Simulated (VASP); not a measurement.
# FeP with rev-vdW-DF2 + U: from relaxation to properties, part 2 of 4

Aim: relax FeP with rev-vdW-DF2 + U, compute its properties on that cell and hold them against experiment. The start is a cell from a database of measured crystal structures.

VASP 6.6.1; rev-vdW-DF2, DFT+U (Fe d 3 eV), spin-polarised from a ferromagnetic start; plane waves and PAW (Fe, P).

So far: Set-up; Relaxing cell and atoms (rev-vdW-DF2 + U).

## Step 2: Relaxing cell and atoms (rev-vdW-DF2 + U) (continued)

Parts of OUTCAR (step 2):

```text
ion  position               nearest neighbor table
   1  0.995  0.750  0.200-   8 2.26   6 2.28   6 2.28   7 2.34   7 2.34   5 2.35   4 2.66   4 2.66
                             2 2.79   2 2.79
   2  0.005  0.250  0.800-   7 2.26   5 2.28   5 2.28   8 2.34   8 2.34   6 2.35   3 2.66   3 2.66
                             1 2.79   1 2.79
   3  0.505  0.250  0.700-   6 2.26   8 2.28   8 2.28   5 2.34   5 2.34   7 2.35   2 2.66   2 2.66
                             4 2.79   4 2.79
   4  0.495  0.750  0.300-   5 2.26   7 2.28   7 2.28   6 2.34   6 2.34   8 2.35   1 2.66   1 2.66
                             3 2.79   3 2.79
   5  0.810  0.750  0.570-   4 2.26   2 2.28   2 2.28   3 2.34   3 2.34   1 2.35   6 2.63   6 2.63

  LATTYP: Found a simple orthorhombic cell.
 ALAT       =     3.0930000000
 B/A-ratio  =     1.6770126091
 C/A-ratio  =     1.8729388943

 Subroutine GETGRP returns: Found  8 space group operations
 (whereof  2 operations were pure point group operations)

The static configuration has the point symmetry S_2 .
 The point group associated with its full space group is D_2h.

 Found     36 irreducible k-points:

   k-points           NKPTS =     36   k-points in BZ     NKDIM =     36   number of bands    NBANDS=     45

   dimension x,y,z NGX =    36 NGY =   20 NGZ =   40
   dimension x,y,z NGXF=    72 NGYF=   40 NGZF=   80

   ENCUT  =  400.0 eV  29.40 Ry    5.42 a.u.   8.46  5.04  9.45*2*pi/ulx,y,z

   NELECT =      52.0000    total number of electrons

 k-points in reciprocal lattice and weights: Automatic mesh
   0.00000000  0.00000000  0.00000000       0.010
   0.25000000  0.00000000  0.00000000       0.021
   0.50000000  0.00000000  0.00000000       0.010
   0.00000000  0.16666667  0.00000000       0.021
   0.25000000  0.16666667  0.00000000       0.042
   0.50000000  0.16666667  0.00000000       0.021
   0.00000000  0.33333333  0.00000000       0.021
   0.25000000  0.33333333  0.00000000       0.042
   0.50000000  0.33333333  0.00000000       0.021
[...]
0.25000000  0.50000000  0.50000000       0.021
   0.50000000  0.50000000  0.50000000       0.010

atom =   1  type =  1  l = 2

 onsite density matrix

spin component  1

  0.7710 -0.0728 -0.0000  0.0000 -0.0000
 -0.0728  0.6897  0.0000 -0.0000 -0.0000
 -0.0000  0.0000  0.7172  0.0432  0.1178
  0.0000 -0.0000  0.0432  0.7468  0.0500
 -0.0000 -0.0000  0.1178  0.0500  0.7507

spin component  2

  0.7566 -0.0850  0.0000  0.0000  0.0000
 -0.0850  0.6491  0.0000 -0.0000  0.0000
  0.0000  0.0000  0.5939  0.0456 -0.1032
  0.0000 -0.0000  0.0456  0.7347  0.0030
  0.0000  0.0000 -0.1032  0.0030  0.3512

 occupancies and eigenvectors

  o =  0.3124  v =  0.0000  0.0000  0.0000  0.0000  0.0000  0.0000 -0.0000 -0.3502  0.0444 -0.9356      0.0000  0.0000  0.0000  0.0000  0.0000  0.0000  0.0000  0.0000  0.0000  0.0000
  o =  0.6023  v =  0.0000  0.0000  0.0000  0.0000  0.0000  0.4822  0.8760 -0.0000 -0.0000 -0.0000      0.0000  0.0000  0.0000  0.0000  0.0000  0.0000  0.0000  0.0000  0.0000  0.0000
  o =  0.6150  v =  0.0000 -0.0000  0.7549  0.0014 -0.6558  0.0000  0.0000  0.0000  0.0000  0.0000      0.0000  0.0000  0.0000  0.0000  0.0000  0.0000  0.0000  0.0000  0.0000  0.0000
  o =  0.6172  v =  0.0000  0.0000  0.0000  0.0000  0.0000  0.0000 -0.0000 -0.8782  0.3320  0.3444      0.0000  0.0000  0.0000  0.0000  0.0000  0.0000  0.0000  0.0000  0.0000  0.0000
  o =  0.6470  v =  0.5064  0.8623  0.0000 -0.0000  0.0000  0.0000  0.0000  0.0000  0.0000  0.0000      0.0000  0.0000  0.0000  0.0000  0.0000  0.0000  0.0000  0.0000  0.0000  0.0000
  o =  0.7151  v =  0.0000  0.0000 -0.2846  0.9016 -0.3257  0.0000  0.0000  0.0000  0.0000  0.0000      0.0000  0.0000  0.0000  0.0000  0.0000  0.0000  0.0000  0.0000  0.0000  0.0000
  o =  0.7502  v =  0.0000  0.0000  0.0000  0.0000  0.0000  0.0000 -0.0000 -0.3259 -0.9423  0.0772      0.0000  0.0000  0.0000  0.0000  0.0000  0.0000  0.0000  0.0000  0.0000  0.0000
  o =  0.8034  v =  0.0000  0.0000  0.0000  0.0000  0.0000 -0.8760  0.4822 -0.0000 -0.0000 -0.0000      0.0000  0.0000  0.0000  0.0000  0.0000  0.0000  0.0000  0.0000  0.0000  0.0000
  o =  0.8138  v = -0.8623  0.5064  0.0000 -0.0000  0.0000  0.0000  0.0000  0.0000  0.0000  0.0000      0.0000  0.0000  0.0000  0.0000  0.0000  0.0000  0.0000  0.0000  0.0000  0.0000
  o =  0.8846  v =  0.0000 -0.0000  0.5908  0.4326  0.6810  0.0000  0.0000  0.0000  0.0000  0.0000      0.0000  0.0000  0.0000  0.0000  0.0000  0.0000  0.0000  0.0000  0.0000  0.0000

atom =   2  type =  1  l = 2

 onsite density matrix

spin component  1

  0.7710 -0.0728 -0.0000 -0.0000 -0.0000
 -0.0728  0.6897  0.0000 -0.0000 -0.0000
 -0.0000  0.0000  0.7172  0.0432  0.1178
 -0.0000 -0.0000  0.0432  0.7468  0.0500
 -0.0000 -0.0000  0.1178  0.0500  0.7507

spin component  2

 occupancies and eigenvectors

  o =  0.3124  v =  0.0000  0.0000  0.0000  0.0000  0.0000  0.0000 -0.0000 -0.3502  0.0444 -0.9356      0.0000  0.0000  0.0000  0.0000  0.0000  0.0000  0.0000  0.0000  0.0000  0.0000
  o =  0.6023  v =  0.0000  0.0000  0.0000  0.0000  0.0000  0.4822  0.8760 -0.0000 -0.0000 -0.0000      0.0000  0.0000  0.0000  0.0000  0.0000  0.0000  0.0000  0.0000  0.0000  0.0000
  o =  0.6150  v =  0.0000  0.0000 -0.7549 -0.0014  0.6558  0.0000  0.0000  0.0000  0.0000  0.0000      0.0000  0.0000  0.0000  0.0000  0.0000  0.0000  0.0000  0.0000  0.0000  0.0000
  o =  0.6172  v =  0.0000  0.0000  0.0000  0.0000  0.0000  0.0000 -0.0000 -0.8782  0.3320  0.3444      0.0000  0.0000  0.0000  0.0000  0.0000  0.0000  0.0000  0.0000  0.0000  0.0000
  o =  0.6470  v =  0.5064  0.8623  0.0000  0.0000  0.0000  0.0000  0.0000  0.0000  0.0000  0.0000      0.0000  0.0000  0.0000  0.0000  0.0000  0.0000  0.0000  0.0000  0.0000  0.0000
  o =  0.7151  v =  0.0000 -0.0000  0.2846 -0.9016  0.3257  0.0000  0.0000  0.0000  0.0000  0.0000      0.0000  0.0000  0.0000  0.0000  0.0000  0.0000  0.0000  0.0000  0.0000  0.0000
  o =  0.7502  v =  0.0000  0.0000  0.0000  0.0000  0.0000  0.0000 -0.0000 -0.3259 -0.9423  0.0772      0.0000  0.0000  0.0000  0.0000  0.0000  0.0000  0.0000  0.0000  0.0000  0.0000
  o =  0.8034  v =  0.0000  0.0000  0.0000  0.0000  0.0000 -0.8760  0.4822 -0.0000 -0.0000 -0.0000      0.0000  0.0000  0.0000  0.0000  0.0000  0.0000  0.0000  0.0000  0.0000  0.0000
  o =  0.8138  v = -0.8623  0.5064  0.0000  0.0000  0.0000  0.0000  0.0000  0.0000  0.0000  0.0000      0.0000  0.0000  0.0000  0.0000  0.0000  0.0000  0.0000  0.0000  0.0000  0.0000
  o =  0.8846  v =  0.0000  0.0000 -0.5908 -0.4326 -0.6810  0.0000  0.0000  0.0000  0.0000  0.0000      0.0000  0.0000  0.0000  0.0000  0.0000  0.0000  0.0000  0.0000  0.0000  0.0000

atom =   3  type =  1  l = 2

 onsite density matrix

[...]
spin component  2

  0.7566  0.0850  0.0000  0.0000 -0.0000
  0.0850  0.6491 -0.0000 -0.0000  0.0000
  0.0000 -0.0000  0.5939 -0.0456 -0.1032
  0.0000 -0.0000 -0.0456  0.7347 -0.0030
 -0.0000  0.0000 -0.1032 -0.0030  0.3512

 occupancies and eigenvectors

  o =  0.3124  v =  0.0000  0.0000  0.0000  0.0000  0.0000  0.0000 -0.0000 -0.3502 -0.0444 -0.9356      0.0000  0.0000  0.0000  0.0000  0.0000  0.0000  0.0000  0.0000  0.0000  0.0000
  o =  0.6023  v =  0.0000  0.0000  0.0000  0.0000  0.0000 -0.4822  0.8760  0.0000  0.0000 -0.0000      0.0000  0.0000  0.0000  0.0000  0.0000  0.0000  0.0000  0.0000  0.0000  0.0000
  o =  0.6150  v =  0.0000  0.0000 -0.7549  0.0014  0.6558  0.0000  0.0000  0.0000  0.0000  0.0000      0.0000  0.0000  0.0000  0.0000  0.0000  0.0000  0.0000  0.0000  0.0000  0.0000
  o =  0.6172  v =  0.0000  0.0000  0.0000  0.0000  0.0000  0.0000 -0.0000  0.8782  0.3320 -0.3444      0.0000  0.0000  0.0000  0.0000  0.0000  0.0000  0.0000  0.0000  0.0000  0.0000
  o =  0.6470  v = -0.5064  0.8623  0.0000  0.0000 -0.0000  0.0000  0.0000  0.0000  0.0000  0.0000      0.0000  0.0000  0.0000  0.0000  0.0000  0.0000  0.0000  0.0000  0.0000  0.0000
  o =  0.7151  v =  0.0000 -0.0000  0.2846  0.9016  0.3257  0.0000  0.0000  0.0000  0.0000  0.0000      0.0000  0.0000  0.0000  0.0000  0.0000  0.0000  0.0000  0.0000  0.0000  0.0000
  o =  0.7502  v =  0.0000  0.0000  0.0000  0.0000  0.0000  0.0000 -0.0000 -0.3259  0.9423  0.0772      0.0000  0.0000  0.0000  0.0000  0.0000  0.0000  0.0000  0.0000  0.0000  0.0000
  o =  0.8034  v =  0.0000  0.0000  0.0000  0.0000  0.0000 -0.8760 -0.4822 -0.0000 -0.0000  0.0000      0.0000  0.0000  0.0000  0.0000  0.0000  0.0000  0.0000  0.0000  0.0000  0.0000
  o =  0.8138  v = -0.8623 -0.5064 -0.0000 -0.0000  0.0000  0.0000  0.0000  0.0000  0.0000  0.0000      0.0000  0.0000  0.0000  0.0000  0.0000  0.0000  0.0000  0.0000  0.0000  0.0000
  o =  0.8846  v =  0.0000  0.0000  0.5908 -0.4326  0.6810  0.0000  0.0000  0.0000  0.0000  0.0000      0.0000  0.0000  0.0000  0.0000  0.0000  0.0000  0.0000  0.0000  0.0000  0.0000

 average (electrostatic) potential at core
       1 -39.2098       2 -39.2098       3 -39.2098       4 -39.2098       5 -79.8651
       6 -79.8651       7 -79.8651       8 -79.8651

 E-fermi :   9.5125

 spin component 1
 k-point     1 :       0.0000    0.0000    0.0000
  band No.  band energies     occupation
    ...
     23       8.3343      1.00000
     24       8.3863      1.00000
     25       8.4840      1.00000
     26       8.8179      1.00000
     27       8.8287      1.00000
     28       9.7835      0.00000
     29      10.8963      0.00000
     30      11.0198      0.00000
     31      12.6014      0.00000
     32      12.8452      0.00000
    ...

 k-point     2 :       0.2500    0.0000    0.0000
  band No.  band energies     occupation
    ...
     22       8.0363      1.00000
     23       8.3276      1.00000
     24       8.4281      1.00000
     25       8.5719      1.00000
     26       8.8264      1.00000
     27       9.7767      0.00000
     28       9.8736      0.00000
     29      11.3294      0.00000
     30      11.6377      0.00000
     31      11.6416      0.00000
    ...

 k-point     3 :       0.5000    0.0000    0.0000
  band No.  band energies     occupation
    ...
     22       7.6290      1.00000
     23       8.5205      1.00000
     24       8.5205      1.00000
     25       8.6273      1.00000
     26       8.6273      1.00000
     27      10.3408      0.00000
     28      10.3408      0.00000
     29      11.2902      0.00000
     30      11.2902      0.00000
     31      12.1608      0.00000
    ...

 k-point     4 :       0.0000    0.1667    0.0000
  band No.  band energies     occupation
    ...
     23       8.2657      1.00000
     24       8.2998      1.00000
     25       8.6045      1.00000
     26       8.7101      1.00000
     27       8.8209      1.00000
     28       9.8945      0.00000
     29      10.7550      0.00000
     30      11.2181      0.00000
     31      11.4162      0.00000
     32      11.5614      0.00000
    ...

 k-point     5 :       0.2500    0.1667    0.0000
  band No.  band energies     occupation
    ...
     23       8.2922      1.00000
     24       8.4477      1.00000
     25       8.7810      1.00000
     26       8.8060      1.00000
     27       9.0789      1.00000
     28       9.9796      0.00000
     29      10.7785      0.00000
     30      11.5040      0.00000
     31      11.8644      0.00000
     32      11.9112      0.00000
    ...

 k-point     6 :       0.5000    0.1667    0.0000
  band No.  band energies     occupation
    ...
     22       7.5984      1.00000
     23       8.6246      1.00000
     24       8.6246      1.00000
     25       8.7124      1.00000
     26       8.7124      1.00000
     27       9.8774      0.00000
     28       9.8774      0.00000
     29      10.7011      0.00000
     30      10.7011      0.00000
     31      12.2485      0.00000
    ...

Total vdW correction in eV:      6.3038212

  Total        0.0189236      0.0330814      0.0550079      0.0000000      0.0000000      0.0000000
  in kB        0.3407386      0.5956628      0.9904707      0.0000000      0.0000000      0.0000000
  external PRESSURE =       0.6422907 kB  Pullay stress =       0.0000000 kB

  energy-cutoff  :      400.00
  volume of cell :       88.98
      direct lattice vectors                 reciprocal lattice vectors
     5.159836819  0.000000000  0.000000000     0.193804579  0.000000000  0.000000000
    -0.000000000  3.025427598  0.000000000    -0.000000000  0.330531790  0.000000000
     0.000000000  0.000000000  5.699954864     0.000000000  0.000000000  0.175439986

 POSITION                                       TOTAL-FORCE (eV/Angst)
 -----------------------------------------------------------------------------------
      5.15370      2.26907      1.14327         0.009688      0.000000     -0.001498
      0.00614      0.75636      4.55669        -0.009688     -0.000000      0.001498
      2.58606      0.75636      3.99325        -0.009688     -0.000000     -0.001498
      2.57378      2.26907      1.70671         0.009688      0.000000      0.001498
      4.17526      2.26907      3.23690        -0.006081     -0.000000     -0.005704
      0.98457      0.75636      2.46305         0.006081      0.000000      0.005704
      3.56449      0.75636      0.38693         0.006081      0.000000     -0.005704
      1.59534      2.26907      5.31303        -0.006081     -0.000000      0.005704
 -----------------------------------------------------------------------------------
    total drift:                               -0.000000      0.000000     -0.000000

  FREE ENERGIE OF THE ION-ELECTRON SYSTEM (eV)
  ---------------------------------------------------
  free  energy   TOTEN  =       -34.6547410566 eV

  energy  without entropy=      -34.6527032758  energy(sigma->0) =      -34.65372217

Total vdW correction in eV:      6.3038195

 reached required accuracy - stopping structural energy minimisation

 total charge
# of ion       s       p       d       tot
------------------------------------------
    1        0.441   0.668   6.719   7.827
    2        0.441   0.668   6.719   7.827
    3        0.441   0.668   6.719   7.827
    4        0.441   0.668   6.719   7.827
    5        1.019   1.444   0.000   2.463
    6        1.019   1.444   0.000   2.463
    7        1.019   1.444   0.000   2.463
    8        1.019   1.444   0.000   2.463
--------------------------------------------------
tot          5.841   8.447  26.874  41.163

 magnetization (x)
# of ion       s       p       d       tot
------------------------------------------
    1        0.003  -0.005   0.590   0.588
    2        0.003  -0.005   0.590   0.588
    3        0.003  -0.005   0.590   0.588
    4        0.003  -0.005   0.590   0.588
    5       -0.005  -0.032   0.000  -0.037
    6       -0.005  -0.032   0.000  -0.037
    7       -0.005  -0.032   0.000  -0.037
    8       -0.005  -0.032   0.000  -0.037
--------------------------------------------------
tot         -0.010  -0.145   2.360   2.204

[... 6 further parts left out ...]
```

CONTCAR:

```
FeP
   1.00000000000000
     5.1598368185483396    0.0000000000000000    0.0000000000000000
    -0.0000000000000000    3.0254275976248080    0.0000000000000000
     0.0000000000000000    0.0000000000000000    5.6999548641182169
  Fe              P
     4     4
Direct
     0.9988098479259813    0.7500000000000000    0.2005749968179960
     0.0011901520740186    0.2500000000000000    0.7994250031820042
     0.5011901520740187    0.2500000000000000    0.7005749968179958
     0.4988098479259814    0.7500000000000000    0.2994250031820041
     0.8091848801151910    0.7500000000000000    0.5678822081841639
     0.1908151198848090    0.2500000000000000    0.4321177918158360
     0.6908151198848090    0.2500000000000000    0.0678822081841639
     0.3091848801151909    0.7500000000000000    0.9321177918158361
```

The magnetic state follows from one typed start and may not be the lowest. Experiment finds antiferromagnetic order in this phase (below 120 K, arxiv:2003.10968), so this ferromagnetic run describes another state. The k-mesh is coarse for a metal. A U on the itinerant d states of such a compound is hard to justify; it moves the bands at the Fermi level and favours large moments. The PAW data sets were made with PBE, which is usual practice but a small mismatch for other functionals. The run keeps the 8 symmetry operations of its start, so it cannot find a distortion of lower symmetry.

Relaxation path:

```csv
step,energy less that of the first step (eV),largest force (eV/Å),pressure (GPa),volume (Å³)
1,0.0000,0.5119,-4.78,92.94
2,-0.2175,0.3325,2.47,88.34
3,-0.2305,0.2884,1.13,88.85
4,-0.2387,0.2167,-1.39,89.86
5,-0.2388,0.2250,-1.10,89.74
6,-0.2498,0.1070,1.67,88.41
7,-0.2501,0.1294,1.36,88.57
8,-0.2585,0.1036,0.52,88.80
9,-0.2585,0.1044,0.44,88.80
10,-0.2601,0.0363,-0.20,89.11
11,-0.2601,0.0305,-0.33,89.14
12,-0.2601,0.0330,-0.32,89.13
13,-0.2605,0.0242,0.05,88.98
14,-0.2605,0.0249,-0.11,88.99
15,-0.2605,0.0111,0.21,88.91
16,-0.2605,0.0156,0.15,88.94
17,-0.2606,0.0098,0.06,88.98
```

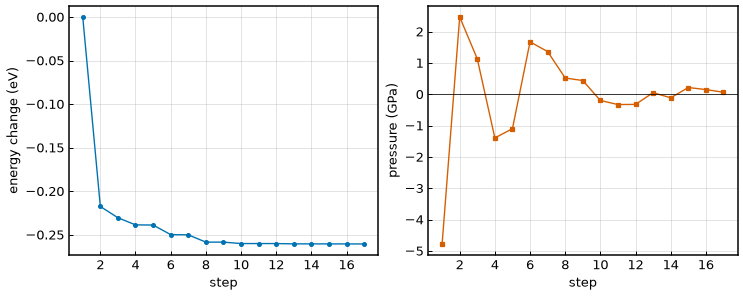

Energy and pressure along the relaxation.

```csv
"conventional cell, symmetrised",before,after,change
a (Å),5.187,5.160,-0.5 %
b (Å),3.093,3.025,-2.2 %
c (Å),5.793,5.700,-1.6 %
volume (Å³/atom),11.62,11.12,-4.3 %
```

The atoms that moved most (Å, as changes of fractional coordinates times the final cell):

```csv
atom,dx,dy,dz,length
Fe3,-0.020,0.000,0.003,0.020
Fe1,0.020,0.000,0.003,0.020
Fe4,0.020,0.000,-0.003,0.020
Fe2,-0.020,0.000,-0.003,0.020
P7,0.004,0.000,-0.012,0.013
P6,0.004,0.000,0.012,0.013
P5,-0.004,0.000,-0.012,0.013
P8,-0.004,0.000,0.012,0.013
```

Final coordinates:

```xyz
8
Lattice="5.1598 0.0000 0.0000 0.0000 3.0254 0.0000 0.0000 0.0000 5.7000" Properties=species:S:1:pos:R:3 pbc="T T T"
Fe    5.1537    2.2691    1.1433
Fe    0.0061    0.7564    4.5567
Fe    2.5861    0.7564    3.9932
Fe    2.5738    2.2691    1.7067
P     4.1753    2.2691    3.2369
P     0.9846    0.7564    2.4631
P     3.5645    0.7564    0.3869
P     1.5953    2.2691    5.3130
```

Numbers from this step:

| Item | Value |
| --- | --- |
| electrons | 52 |
| bands | 45 |
| irreducible k-points | 36 |
| symmetry operations | 8 |
| free energy (TOTEN) | -34.65 eV |
| energy at zero smearing | -34.65 eV |
| Fermi energy | 9.512 eV |
| pressure | 0.06423 GPa |
| moment of the cell, from the last line of the log | 2.031 μB |
| metallic | yes |
| SCF cycles over all ionic steps | 132 |

Spin moment in the PAW sphere by atom:

```csv
atom,spin moment in the PAW sphere (μB)
Fe1,0.588
Fe2,0.588
Fe3,0.588
Fe4,0.588
P5,-0.037
P6,-0.037
P7,-0.037
P8,-0.037
```

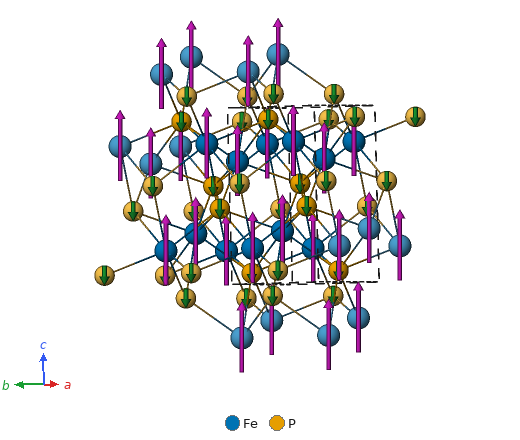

Spin moment in the PAW sphere as arrows, the longest 0.588 μB. Up and down stand for the sign. Arrows give size and sign along the axis of quantisation, drawn up and down the page. Each arrow also spans its atom, so small moments look longer than they are. The two directions have two colours. 1×2×1 cells are drawn. Some periodic images of atoms are drawn too.

It ends with a largest force of 0.010 eV/Å and a pressure of 0.06 GPa. The volume lies -4.3 % from that of the database's start, which holds the thermal and zero-point expansion of its experiment.

Measured cost of the runs behind these results (VASP, cell relaxation, rev-vdW-DF2+U, spin-polarised, FeP, 8 atoms, k-mesh 4×6×4, cutoff 400 eV): 2 runs, 4.1 to 13 min each, on 4 MPI ranks of AMD EPYC 7R43 (Zen 3), shared host.

(Part 2 of 4 ends here.)

[Lines on the potential files, build, host, timing and source positions are cut from VASP's logs without a mark.]

[Logs are printed without paths, hosts, clocks, repeated set-up lines and the standing remarks that a program may print on its own settings, such as how far it seeks lower states.]

[Hosts, paths, dates, database ids (printed as entryN), source tags and the programs' standing remarks are cut or masked in the printed files.]

[A measured line is paired with the nearest computed mode of its activity, which favours agreement.]

[In band tables of VASP the shares of atoms and orbitals are scaled to a sum of 1 inside the atoms' spheres.]
